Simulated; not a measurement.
# RuN2: a relaxation

The task: find the equilibrium cell of RuN2.

Computed with an electronic-structure code (DFT PBE, scalar-relativistic, plane waves, PAW, unless a step's input says otherwise).

2 further runs of the same task are left out: 2 that didn't finish.

### 1 The system as given

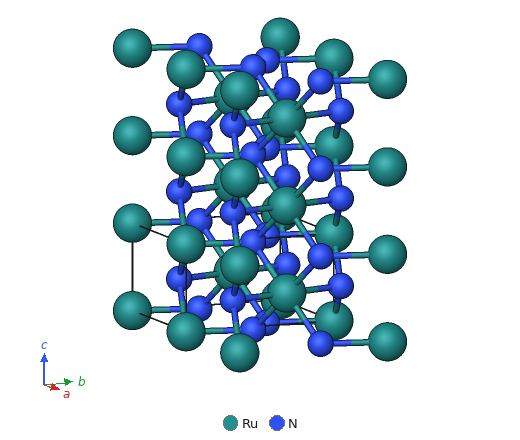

Start, viewed slightly off an axis; ruthenium teal, nitrogen blue. 2×1×3 cells are drawn. Atoms on the faces are drawn again on the opposite ones.

Structure file:

```cif
data_structure
_symmetry_space_group_name_H-M 'P 1'
_symmetry_Int_Tables_number 1
_cell_length_a 4.1132
_cell_length_b 4.9313
_cell_length_c 2.7171
_cell_angle_alpha 90.000
_cell_angle_beta 90.000
_cell_angle_gamma 90.000
_cell_volume 55.11
loop_
_atom_site_label
_atom_site_type_symbol
_atom_site_fract_x
_atom_site_fract_y
_atom_site_fract_z
_atom_site_occupancy
Ru1 Ru 0.00000 0.00000 0.00000 1
Ru2 Ru 0.50000 0.50000 0.50000 1
N1 N 0.37939 0.90884 0.50000 1
N2 N 0.12061 0.40884 0.00000 1
N3 N 0.62061 0.09116 0.50000 1
N4 N 0.87939 0.59116 0.00000 1
```

The structure comes from the Materials Project (structure only).

### 2 Quick check of gap, pressure and forces

input.yaml reads:

```yaml
crystal:
  lattice:
    - [4.113222, 0.0, 0.0]
    - [0.0, 4.931301, 0.0]
    - [0.0, 0.0, 2.717092]
  atoms:
    - { symbol: Ru, position: [0.0, 0.0, 0.0], spin: 1.0 }
    - { symbol: Ru, position: [0.5, 0.5, 0.5], spin: 1.0 }
    - { symbol: "N", position: [0.379393, 0.908843, 0.5] }
    - { symbol: "N", position: [0.120607, 0.408843, 0.0] }
    - { symbol: "N", position: [0.620607, 0.091157, 0.5] }
    - { symbol: "N", position: [0.879393, 0.591157, 0.0] }
basis:
  ecutwfc: 420
kpoints:
  mp_grid: { grid: [4, 4, 6] }
hamiltonian:
  xc: pbe
scf:
  occupations: { method: gaussian, width: 0.1 }
  lower_state_search: "off"
output:
  forces: true
  stress: true
  eigenvalues: true
  populations: true
magnetization:
  spin_polarized: true
```

Launch:

```console
dft run input.yaml --threads 2 --pin off --max-ram 5120MiB --backend cpu --events-out ev --progress --plain --runs-dir out
```

Standard output, shortened:

```text
[...]
SCF converged after 15 iterations
Magnetization: 0.0000 μB (26.0000 up, 26.0000 down)
Absolute magnetization: 0.0000 μB (∫|ρ↑−ρ↓|, with the PAW one-centre terms)
Spin contamination: 0.0000 ħ² per cell (⟨S²⟩ above its minimum at these occupations)
Per-site moments (μB) at R_I (Å): [(1.5756810948250707e-6, 0.8564587208001292), (1.5756810947999627e-6, 0.8564587208001292), (-2.595280466328086e-7, 0.5522999322117581), (-2.59528046646128e-7, 0.5522999322117581), (-2.595280466060726e-7, 0.5522999322117581), (-2.5952804659927883e-7, [...]
Free energy (F): -13291.178906 eV
[...]
E sigma→0 (E₀):  -13291.172392 eV
Entropy (-TS):   -0.013028 eV (-2.171 meV/atom)
Fermi energy:    16.157719 eV
[...]
--- Forces (eV/Å), atoms counted from 1 ---
  atom   1  Ru     0.00000000     0.00000000    -0.00000000
  atom   2  Ru     0.00000000     0.00000000     0.00000000
  atom   3  N     -0.04089452     0.06080006     0.00000000
  atom   4  N      0.04089452     0.06080006    -0.00000000
  atom   5  N      0.04089452    -0.06080006    -0.00000000
  atom   6  N     -0.04089452    -0.06080006     0.00000000
[...]
--- Stress (GPa, compression-positive) ---
       -3.126338      -0.000000       0.000000
       -0.000000      -3.790324       0.000000
        0.000000       0.000000      -1.354733
  P = ⅓ Tr σ = -2.7571 GPa (-27.571 kbar)
--- Band table (eV; the first three rows and the last of 72) ---
[...]
--- Löwdin populations: 6 sites ---
  site symbol       q [e]    m [muB]
     0     Ru     15.2715     0.0000
     1     Ru     15.2715     0.0000
     2      N      5.3139    -0.0000
     3      N      5.3139    -0.0000
     4      N      5.3139    -0.0000
     5      N      5.3139    -0.0000
  spilling = 0.003871 (of n_electrons = 52.000000)
```

Wall time 7.2 s (2 threads of Arm Neoverse V1, shared host); peak memory 0.38 GiB.

Site by site:

```tsv
atom	Löwdin electrons
Ru1	15.27
Ru2	15.27
N3	5.31
N4	5.31
N5	5.31
N6	5.31
```

The Löwdin counts miss 0.20 of the 52 electrons, which the atomic orbitals do not span, so they are no charges.

The probe gives pressure -2.8 GPa, largest force 0.07 eV/Å, gap on this mesh none (metal). The gap decides the next run's mesh: 10×8×14 points.

### 3 The relaxation

input.yaml reads:

```yaml
crystal:
  lattice:
    - [4.113222, 0.0, 0.0]
    - [0.0, 4.931301, 0.0]
    - [0.0, 0.0, 2.717092]
  atoms:
    - { symbol: Ru, position: [0.0, 0.0, 0.0] }
    - { symbol: Ru, position: [0.5, 0.5, 0.5] }
    - { symbol: "N", position: [0.379393, 0.908843, 0.5] }
    - { symbol: "N", position: [0.120607, 0.408843, 0.0] }
    - { symbol: "N", position: [0.620607, 0.091157, 0.5] }
    - { symbol: "N", position: [0.879393, 0.591157, 0.0] }
basis:
  ecutwfc: 420
kpoints:
  mp_grid: { grid: [10, 8, 14] }
hamiltonian:
  xc: pbe
scf:
  occupations: { method: gaussian, width: 0.1 }
output:
  forces: true
  stress: true
  eigenvalues: true
relax:
  adjacent_minimum: "off"
  f_tol: 0.005
  max_steps: 80
  cell: { stress_tol: 0.05 }
```

Launch:

```console
dft run input.yaml --threads 2 --pin off --max-ram 5120MiB --backend cpu --events-out ev --progress --plain --runs-dir out
```

Standard output:

```text
Warning: RAYON_NUM_THREADS=2 ignored (pool sized by the plan → 2); use --threads N
Engine: dft, aarch64-unknown-linux-gnu
Pseudopotentials: kind: paw
Pseudopotential: Ru, paw, valence charge 16, recommended cutoff 420 eV (normal), Ru.paw
Pseudopotential: N, paw, valence charge 5, recommended cutoff 420 eV (normal), N.paw
Functional definition: PBE
  parameter kappa = 0.804
  parameter beta = 0.06672455060314922
  exchange = pbe_x(kappa = kappa, mu = beta*pi^2/3)
  correlation = pbe_c(beta = beta)
Crystal: 6 atoms, lattice volume = 55.112 Å³
Basis set: ecut = 420 eV, 1089 PW (Γ), exchange–correlation on 60×72×40 points (8 copies of the dense FFT grid, shifted against one another)
Bands: 32, of which v1, the nominal top of the filled ones, is band 26 counted from 1 (25 counted from 0)
Symmetry: 8 space group operations
Space group: Pnnm (ITA 58), of the structure as read, at distance tolerance 3.8e-5 Å
k-points: 240 of 1120
Non-local potential: Ru, projectors of the file, l = 0: 3, l = 1: 2, l = 2: 2, l = 3: 1
Non-local potential: N, projectors of the file, l = 0: 2, l = 1: 2, l = 2: 1
PAW form: soft (Blöchl's): semilocal exchange-correlation on the pseudo side does not see the compensation charge
PAW one-centre angular grid: Ru, 590 points (default); XC on 64 Gauss nodes
PAW one-centre angular grid: N, 110 points (default); XC on 64 Gauss nodes
Initial density: superposition of atomic densities (neutral atoms: chi_scale 0, normalization atom), corrected by the library's trained network
Initial wavefunctions: pseudopotential atomic-orbital guess
Functional: x = pbe(κ = 0.804, μ = 0.2195149727645171), c = pbe(β = 0.06672455060314922)
SCF iter   1: F=—  HF=-13291.187827 eV  |F-HF|=—  |Δ(HF+E_count)|=         —  Δρ=1.68e-2  dr2=1.05e-1  ethr=1.77e-3  ⟨swp⟩=5.5  Hψ=30393  notcnv=0
preconditioner: auto → Kerker (q_TF=auto, 2.702 Å⁻¹)  [metal: Δε(μ)=0.004 eV  Ē_g=9.615 eV  σ=0.100 eV  W_gap=0.02  n_scr=16 (ndim 8)  ℏωp=30.0 eV  f_vac=0.000  D(μ)=2.39/eV (n_scr^D=20)]
SCF iter   2: F=—  HF=-13291.172796 eV  |F-HF|=—  |Δ(HF+E_count)|=   1.50e-2  Δρ=8.57e-3  dr2=3.20e-2  ethr=2.02e-4  ⟨swp⟩=1.0  Hψ=9600  notcnv=0
SCF iter   3: F=—  HF=-13291.166240 eV  |F-HF|=—  |Δ(HF+E_count)|=   6.56e-3  Δρ=1.33e-3  dr2=7.85e-4  ethr=6.15e-5  ⟨swp⟩=2.7  Hψ=12879  notcnv=0
SCF iter   4: F=—  HF=-13291.166142 eV  |F-HF|=—  |Δ(HF+E_count)|=   9.76e-5  Δρ=2.55e-4  dr2=1.79e-5  ethr=1.51e-6  ⟨swp⟩=2.5  Hψ=12356  notcnv=0
SCF iter   5: F=—  HF=-13291.166177 eV  |F-HF|=—  |Δ(HF+E_count)|=   3.47e-5  Δρ=5.88e-5  dr2=1.24e-6  ethr=3.44e-8  ⟨swp⟩=2.7  Hψ=13184  notcnv=0  defer=2
SCF iter   6: F=-13291.166178 eV  HF=-13291.166178 eV  |F-HF|=2.73e-8  |Δ(HF+E_count)|=   5.66e-7  Δρ=1.28e-5  dr2=8.66e-8  ethr=1.92e-10  ⟨swp⟩=8.5  Hψ=34756  notcnv=0
SCF 1 converged in 6 iterations: F = -13291.166178 eV  dr2 = 8.66e-8
relax step   1: F+E_penalty+E_count = -13291.16617755 eV  Δ(F+E_penalty+E_count) = +0.000e0 eV  max|allowed force component| = 8.106e-2 eV/Å  Δτ_max = 0.0000 Å  P = -2.671 GPa  Ω = 55.112 Å³  (6 SCF iters, dr2 threshold 1.00e-7 eV, accepted)
Crystal: 6 atoms, lattice volume = 54.692 Å³
Basis set: ecut = 420 eV, 1085 PW (Γ), exchange–correlation on 60×72×40 points (8 copies of the dense FFT grid, shifted against one another)
Initial density: handed on by an earlier stage of this run
Initial wavefunctions: those handed on with the density
iter 1 solved again at ethr=8.06e-6 eV; its pass at ethr=3.10e-3 eV (dr2=4.19e-3 eV) is discarded
SCF iter   1: F=—  HF=-13291.174199 eV  |F-HF|=—  |Δ(HF+E_count)|=         —  Δρ=2.57e-3  dr2=4.02e-3  ethr=8.06e-6  ⟨swp⟩=2.0  Hψ=38866  notcnv=0
preconditioner: auto → Kerker (q_TF=auto, 2.705 Å⁻¹)  [metal: Δε(μ)=0.005 eV  Ē_g=9.716 eV  σ=0.100 eV  W_gap=0.03  n_scr=16 (ndim 8)  ℏωp=30.1 eV  f_vac=0.000  D(μ)=2.54/eV (n_scr^D=20)]
SCF iter   2: F=—  HF=-13291.173756 eV  |F-HF|=—  |Δ(HF+E_count)|=   4.43e-4  Δρ=1.25e-3  dr2=1.01e-3  ethr=7.73e-6  ⟨swp⟩=1.0  Hψ=7680  notcnv=0
SCF iter   3: F=—  HF=-13291.173603 eV  |F-HF|=—  |Δ(HF+E_count)|=   1.52e-4  Δρ=2.39e-4  dr2=2.61e-5  ethr=1.94e-6  ⟨swp⟩=1.0  Hψ=7680  notcnv=0
SCF iter   4: F=—  HF=-13291.173631 eV  |F-HF|=—  |Δ(HF+E_count)|=   2.73e-5  Δρ=3.85e-5  dr2=3.35e-7  ethr=5.03e-8  ⟨swp⟩=2.4  Hψ=11092  notcnv=0
iter 5 did not close the SCF: its close was put off for the readings that it lacked (scf_convergence_deferred on its scf_iter line)
SCF iter   5: F=-13291.173631 eV  HF=-13291.173631 eV  |F-HF|=1.42e-8  |Δ(HF+E_count)|=   7.54e-8  Δρ=9.32e-6  dr2=2.69e-8  ethr=6.44e-10  ⟨swp⟩=2.3  Hψ=11134  notcnv=0
SCF iter   6: F=-13291.173631 eV  HF=-13291.173631 eV  |F-HF|=5.35e-10  |Δ(HF+E_count)|=   1.70e-8  Δρ=1.92e-6  dr2=1.28e-9  ethr=5.17e-11  ⟨swp⟩=2.0  Hψ=25142  notcnv=0
SCF 2 converged in 6 iterations: F = -13291.173631 eV  dr2 = 1.28e-9
relax step   2: F+E_penalty+E_count = -13291.17363068 eV  Δ(F+E_penalty+E_count) = -7.453e-3 eV  max|allowed force component| = 6.825e-2 eV/Å  Δτ_max = 0.0030 Å  P = -0.185 GPa  Ω = 54.692 Å³  energy of the carried Pulay correction = +1.840e-3 eV  (6 SCF iters, dr2 threshold 6.00e-7 eV, accepted)
Crystal: 6 atoms, lattice volume = 54.612 Å³
Basis set: ecut = 420 eV, 1073 PW (Γ), exchange–correlation on 60×72×40 points (8 copies of the dense FFT grid, shifted against one another)
iter 1 solved again at ethr=3.05e-7 eV; its pass at ethr=3.10e-3 eV (dr2=1.58e-4 eV) is discarded
SCF iter   1: F=—  HF=-13291.174199 eV  |F-HF|=—  |Δ(HF+E_count)|=         —  Δρ=5.05e-4  dr2=1.53e-4  ethr=3.05e-7  ⟨swp⟩=2.1  Hψ=37684  notcnv=0
preconditioner: auto → Kerker (q_TF=auto, 2.706 Å⁻¹)  [metal: Δε(μ)=0.007 eV  Ē_g=9.721 eV  σ=0.100 eV  W_gap=0.04  n_scr=16 (ndim 8)  ℏωp=30.1 eV  f_vac=0.000  D(μ)=2.52/eV (n_scr^D=20)]
SCF iter   2: F=—  HF=-13291.174215 eV  |F-HF|=—  |Δ(HF+E_count)|=   1.61e-5  Δρ=2.31e-4  dr2=3.51e-5  ethr=2.95e-7  ⟨swp⟩=1.0  Hψ=7680  notcnv=0
SCF iter   3: F=—  HF=-13291.174210 eV  |F-HF|=—  |Δ(HF+E_count)|=   4.62e-6  Δρ=4.12e-5  dr2=7.47e-7  ethr=6.76e-8  ⟨swp⟩=1.0  Hψ=7680  notcnv=0
iter 4 did not close the SCF: its close was put off for the readings that it lacked (scf_convergence_deferred on its scf_iter line)
SCF iter   4: F=-13291.174210 eV  HF=-13291.174210 eV  |F-HF|=3.02e-10  |Δ(HF+E_count)|=   6.73e-8  Δρ=5.65e-6  dr2=9.22e-9  ethr=1.44e-9  ⟨swp⟩=2.6  Hψ=11489  notcnv=0
iter 5 did not close the SCF: its close was put off for the readings that it lacked (scf_convergence_deferred on its scf_iter line)
SCF iter   5: F=-13291.174210 eV  HF=-13291.174210 eV  |F-HF|=1.38e-10  |Δ(HF+E_count)|=   1.30e-9  Δρ=1.15e-6  dr2=6.18e-10  ethr=1.77e-11  ⟨swp⟩=2.2  Hψ=12411  notcnv=0
SCF iter   6: F=-13291.174210 eV  HF=-13291.174210 eV  |F-HF|=5.46e-12  |Δ(HF+E_count)|=  1.76e-10  Δρ=2.37e-7  dr2=3.40e-11  ethr=1.19e-12  ⟨swp⟩=1.0  Hψ=20421  notcnv=0
SCF 3 converged in 6 iterations: F = -13291.174210 eV  dr2 = 3.40e-11
relax step   3: F+E_penalty+E_count = -13291.17421027 eV  Δ(F+E_penalty+E_count) = -5.796e-4 eV  max|allowed force component| = 5.115e-2 eV/Å  Δτ_max = 0.0007 Å  P = +0.173 GPa  Ω = 54.612 Å³  energy of the carried Pulay correction = +2.189e-3 eV  (6 SCF iters, dr2 threshold 4.19e-7 eV, accepted)
[... 12 lines left out ...]
relax step   4: F+E_penalty+E_count = -13291.17375539 eV  Δ(F+E_penalty+E_count) = +4.549e-4 eV  max|allowed force component| = 8.797e-2 eV/Å  Δτ_max = 0.0037 Å  P = -0.391 GPa  Ω = 54.637 Å³  energy of the carried Pulay correction = +2.079e-3 eV  (6 SCF iters, dr2 threshold 1.64e-7 eV, rejected (line search))
[... 11 lines left out ...]
relax step   5: F+E_penalty+E_count = -13291.17438882 eV  Δ(F+E_penalty+E_count) = -1.786e-4 eV  max|allowed force component| = 1.249e-3 eV/Å  Δτ_max = 0.0014 Å  P = -0.002 GPa  Ω = 54.614 Å³  energy of the carried Pulay correction = +2.182e-3 eV  (7 SCF iters, accepted)
[... 16 lines left out ...]
relax step   6: F+E_penalty+E_count = -13291.17235788 eV  Δ(F+E_penalty+E_count) = +2.031e-3 eV  max|allowed force component| = 1.040e-3 eV/Å  Δτ_max = 0.0000 Å  P = -0.052 GPa  Ω = 54.614 Å³  stress off target by 1.04e-1 GPa  SCF on the basis re-selected at this cell (its energy is not comparable with the rows above)  (8 SCF iters)
[... 14 lines left out ...]
relax step   7: F+E_penalty+E_count = -13291.17237850 eV  Δ(F+E_penalty+E_count) = -2.062e-5 eV  max|allowed force component| = 2.217e-4 eV/Å  Δτ_max = 0.0001 Å  P = +0.002 GPa  Ω = 54.608 Å³  energy of the carried Pulay correction = +1.499e-5 eV  (6 SCF iters, dr2 threshold 2.71e-8 eV, accepted)
iter 1 solved again at ethr=5.44e-8 eV; its pass at ethr=3.10e-3 eV (dr2=2.83e-5 eV) is discarded
SCF iter   1: F=—  HF=-13291.172342 eV  |F-HF|=—  |Δ(HF+E_count)|=         —  Δρ=3.50e-6  dr2=1.03e-9  ethr=5.44e-8  ⟨swp⟩=3.8  Hψ=52888  notcnv=0
eigensolver tolerance schedule: the retry pair's looser diagonalisation over-reported the residual by 27493.22 of it (diagonalisation noise at 0.93 of the residual, at the tolerance the schedule requests for it); recorded, not acted on — ethr = c·dr2/N_el stays at c = 1.0e-1
SCF iter   2: F=—  HF=-13291.172374 eV  |F-HF|=—  |Δ(HF+E_count)|=   3.26e-5  Δρ=1.55e-6  dr2=1.82e-10  ethr=1.98e-12  ⟨swp⟩=3.7  Hψ=21119  notcnv=0
SCF iter   3: F=—  HF=-13291.172374 eV  |F-HF|=—  |Δ(HF+E_count)|=  3.38e-10  Δρ=9.47e-7  dr2=6.78e-11  ethr=1.00e-12  ⟨swp⟩=1.0  Hψ=7680  notcnv=0
iter 4 did not close the SCF: its close was put off for the readings that it lacked (scf_convergence_deferred on its scf_iter line)
SCF iter   4: F=-13291.172374 eV  HF=-13291.172374 eV  |F-HF|=1.82e-12  |Δ(HF+E_count)|=  2.20e-10  Δρ=6.84e-8  dr2=7.49e-13  ethr=1.00e-12  ⟨swp⟩=1.0  Hψ=7680  notcnv=0
iter 5 did not close the SCF: its close was put off for the readings that it lacked (scf_convergence_deferred on its scf_iter line)
SCF iter   5: F=-13291.172374 eV  HF=-13291.172374 eV  |F-HF|=1.82e-12  |Δ(HF+E_count)|=  3.64e-12  Δρ=1.77e-8  dr2=8.77e-14  ethr=1.00e-12  ⟨swp⟩=1.0  Hψ=7680  notcnv=0
iter 6 did not close the SCF: its close was put off for the readings that it lacked (scf_convergence_deferred on its scf_iter line)
SCF iter   6: F=-13291.172374 eV  HF=-13291.172374 eV  |F-HF|=3.64e-12  |Δ(HF+E_count)|=  1.82e-12  Δρ=6.81e-9  dr2=7.58e-15  ethr=1.00e-12  ⟨swp⟩=1.0  Hψ=7680  notcnv=0
iter 7 did not close the SCF: its close was put off for the readings that it lacked (scf_convergence_deferred on its scf_iter line)
SCF iter   7: F=-13291.172374 eV  HF=-13291.172374 eV  |F-HF|=1.82e-12  |Δ(HF+E_count)|=    0.00e0  Δρ=2.97e-9  dr2=1.35e-15  ethr=1.00e-12  ⟨swp⟩=1.0  Hψ=7680  notcnv=0
SCF iter   8: F=-13291.172374 eV  HF=-13291.172374 eV  |F-HF|=3.64e-12  |Δ(HF+E_count)|=  1.82e-12  Δρ=1.10e-9  dr2=1.45e-16  ethr=1.00e-12  ⟨swp⟩=1.8  Hψ=16705  notcnv=0
SCF 8 converged in 8 iterations: F = -13291.172374 eV  dr2 = 1.45e-16
relax step   8: F+E_penalty+E_count = -13291.17237417 eV  Δ(F+E_penalty+E_count) = +4.324e-6 eV  max|allowed force component| = 2.248e-4 eV/Å  Δτ_max = 0.0000 Å  P = +0.002 GPa  Ω = 54.608 Å³  stress off target by 1.17e-2 GPa  SCF on the basis re-selected at this cell (its energy is not comparable with the rows above)  (8 SCF iters)
basis re-selected at this cell: Δ(F+E_penalty+E_count) = +4.324e-6 eV, ΔP = -0.000 GPa vs the last step (what re-selecting the basis moved, of the pressure what is left beyond the Pulay correction that the steps carried, after the strain that the cell walked since its last selection, with what the two solves' SCF thresholds leave and, on support functions, any second-order correction that the steps lacked; it is no measure of the basis error at this ecutwfc). This SCF's stress stands 1.17e-2 GPa from its target on what of the cell is left free (relax.cell.stress_tol is 5.00e-2 GPa) and its largest allowed force component is 2.25e-4 eV/Å (relax.f_tol is 5.00e-3 eV/Å): within both
SCF converged after 8 iterations
Free energy (F): -13291.172374 eV
Harris-Foulkes:  -13291.172374 eV  (|F-HF|=3.64e-12)
Internal energy: -13291.159886 eV  (E = F + TS)
E sigma→0 (E₀):  -13291.166130 eV
Entropy (-TS):   -0.012488 eV (-2.081 meV/atom)
Fermi energy:    16.352430 eV
--- Per-component energies (eV) ---
  E_band       = -188.105566
  E_kinetic    = 1547.136271
  E_local      = -3625.925169  (includes V_loc(G=0)·N_el)
  E_nonlocal   = 871.612500
  E_hartree    = 1158.534793
  E_xc         = -617.880466
  E_vxc        = -779.488935  (∫ρ·V_xc dr)
  E_paw        = -7429.787473  (= ΣΔE_a)
  E_vpaw       = -518.509923  (= ΣTr[D̂ρ^β])
  E_aug_tail   = 0.000105  (compensation charges beyond the density's cutoff)
  E_ewald      = -5194.850447
  E_smearing   = -0.012488  (= −TS)
  E_closure    = 0.000000  (closes the sum)
  Σ components = -13291.172374   (vs F -13291.172374, Δ=0.00e0)
--- Forces (eV/Å), atoms counted from 1 ---
  atom   1  Ru    -0.00000000     0.00000000    -0.00000000
  atom   2  Ru     0.00000000    -0.00000000     0.00000000
  atom   3  N      0.00003041    -0.00022485     0.00000000
  atom   4  N     -0.00003041    -0.00022485    -0.00000000
  atom   5  N     -0.00003041     0.00022485    -0.00000000
  atom   6  N      0.00003041     0.00022485     0.00000000
  max |Σ_I F_I| component: 1.39e-17 eV/Å
--- Stress (GPa, compression-positive) ---
        0.011708      -0.000000       0.000000
       -0.000000       0.000933      -0.000000
        0.000000      -0.000000      -0.007577
  P = ⅓ Tr σ = 0.0017 GPa (0.017 kbar)
--- Band table (eV; the first three rows and the last of 240) ---
  k-point 0: bands = ["-56.3234", "-56.3152", "-26.3645", "-26.3492", "-26.3412", "-26.3268", "-26.1303", "-26.0856", "-4.3327", "-3.6876", "4.8158", "5.2181", "7.9831", "8.5528", "10.2348", "10.9476", "11.1143", "11.1874", "12.4823", "13.1349", "13.6139", "13.6565", "14.1771", "14.6876", "15.2915", "15.9846", "16.1973", "16.5077", "20.5712", "21.6827", "21.7876", "23.0854"]
  k-point 1: bands = ["-56.3206", "-56.3127", "-26.3911", "-26.3763", "-26.3371", "-26.3231", "-26.1272", "-26.0837", "-4.2854", "-3.6538", "4.8087", "5.1799", "8.0544", "8.5958", "10.0811", "11.0366", "11.0618", "11.2033", "12.2821", "12.6952", "13.6776", "13.8225", "14.5440", "14.7034", "15.4890", "15.9129", "16.1825", "16.3814", "20.5548", "21.5393", "21.6609", "23.0973"]
  k-point 2: bands = ["-56.3129", "-56.3055", "-26.4652", "-26.4517", "-26.3255", "-26.3127", "-26.1185", "-26.0785", "-4.1495", "-3.5583", "4.7830", "5.0721", "8.2540", "8.6884", "9.7456", "10.8825", "10.9396", "11.2716", "11.9771", "12.2650", "13.6256", "14.3085", "14.7328", "15.1352", "15.8483", "15.9116", "16.0600", "16.1400", "20.5026", "21.1704", "21.3210", "23.0636"]
  k-point 239: bands = ["-56.2653", "-56.2653", "-26.8815", "-26.8815", "-26.2589", "-26.2589", "-26.0599", "-26.0599", "-3.1865", "-3.1865", "5.0393", "5.0393", "8.1822", "8.1822", "9.5764", "9.5764", "9.8005", "9.8005", "12.5556", "12.5556", "13.8263", "13.8263", "15.5113", "15.5113", "15.6236", "15.6236", "18.4202", "18.4202", "20.3059", "20.3059", "21.8927", "21.8927"]
--- Relaxed structure (6 steps of the walk, 5 accepted, 2 SCFs on fresh bases) ---
  F+E_penalty+E_count = -13291.17237417 eV   max|allowed force component| = 2.248e-4 eV/Å   (the final SCF, on the basis selected at the relaxed cell)
  cell:  # Å, volume = 54.6084 Å³
    - [4.094556550298155, 1.1136799878133129e-32, 1.019324598738811e-18]
    - [1.2852666090606203e-32, 4.908136560496884, -1.3726148252103711e-33]
    - [6.733404403254758e-19, -7.562955010575297e-34, 2.7172921081246053]
  atoms:
    - { symbol: Ru, position: [-5.491448129984372e-22, -3.893376914347195e-21, 3.691772353316285e-36] }
    - { symbol: Ru, position: [0.5, 0.49999999999999994, 0.5] }
    - { symbol: N, position: [0.37826893818188545, 0.9085148146234419, 0.5] }
    - { symbol: N, position: [0.12173106181811462, 0.4085148146234416, -9.446006420589218e-20] }
    - { symbol: N, position: [0.6217310618181145, 0.09148518537655828, 0.5] }
    - { symbol: N, position: [0.8782689381818855, 0.5914851853765583, 9.446006420589216e-20] }
```

Run time: 95 s. Hardware: 2 threads of Arm Neoverse V1, shared host; peak memory 0.58 GiB.

Step by step:

| step | energy from step 1 (eV/cell) | largest force component (eV/Å) | pressure (GPa) | volume (Å³) |
| --- | --- | --- | --- | --- |
| 1 | 0.0000 | 0.0811 | -2.67 | 55.11 |
| 2 | -0.0075 | 0.0682 | -0.18 | 54.69 |
| 3 | -0.0080 | 0.0512 | 0.17 | 54.61 |
| 4 | -0.0076 | 0.0880 | -0.39 | 54.64 |
| 5 | -0.0082 | 0.0012 | 0.00 | 54.61 |
| 6 | -0.0062 | 0.0010 | -0.05 | 54.61 |
| 7 | -0.0062 | 0.0002 | 0.00 | 54.61 |
| 8 | -0.0062 | 0.0002 | 0.00 | 54.61 |

Step 1 is the start. Steps 6, 8 each repeat the geometry before them on a plane-wave basis chosen anew, so the energy can jump there without any move. Step 4 was tried and not accepted.

|  | before | after | change |
| --- | --- | --- | --- |
| a (Å) | 4.113 | 4.095 | -0.5 % |
| b (Å) | 4.931 | 4.908 | -0.5 % |
| c (Å) | 2.717 | 2.717 | 0.0 % |
| volume (Å³/atom) | 9.19 | 9.10 | -0.9 % |
| shortest distance (Å) | 1.339 | 1.342 | +0.2 % |
| space group (0.01 Å) | Pnnm | Pnnm | same |

Forces and stress were held to the start's 8 operations: a distortion of lower symmetry was not tested.

### 4 Summary of results

```
                                                               quantity                                                                      value
                                                           relaxed cell  a = 4.095 Å, b = 4.908 Å, c = 2.717 Å, α = 90.00°, β = 90.00°, γ = 90.00°
                                                   space group (0.01 Å)                                                              Pnnm (No. 58)
                                                                 volume                                                               9.10 Å³/atom
formation energy (elements from runs with the same settings, not shown)                                                              +0.38 eV/atom
                                                        gap on the mesh                                                               none (metal)
```

**Reading.** The relaxed volume is 0.9 % smaller than at the start.
